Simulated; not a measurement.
# Dielectric function of PbS

Galena (PbS) in the cubic space group Fm3̄m, with a = 5.931 Å. The run used PBE, from independent transitions between the bands, on a mesh of 8 × 8 × 8 k-points, with Gaussian lines of 0.47 eV full width.

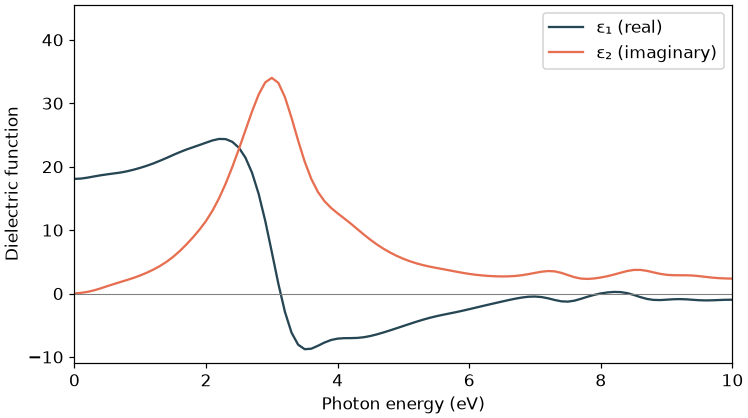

The curve of ε₁ starts from ε∞ = 18.07, which gives a refractive index of 4.25 for light well below the gap. ε₂ is largest at 3.0 eV, where it reaches 34.0. ε₁ first turns negative at 3.1 eV. The smallest vertical gap on the mesh is 0.36 eV.

Weak waves in the curves can still stem from the k-mesh. Local fields are left out. Two errors of the gap work against each other: PBE as a rule makes it too small, and leaving out spin–orbit coupling, which is sizeable for Pb, as a rule makes it too large.

Unless a measurement is named, the values are calculated.

Measured cost: 1.6 s on 16 threads of Arm Neoverse V2, shared host (SCF and optical response, PBE, PbS, 2 atoms, k-mesh 7×7×7, cutoff 420 eV, dense mesh 8×8×8).
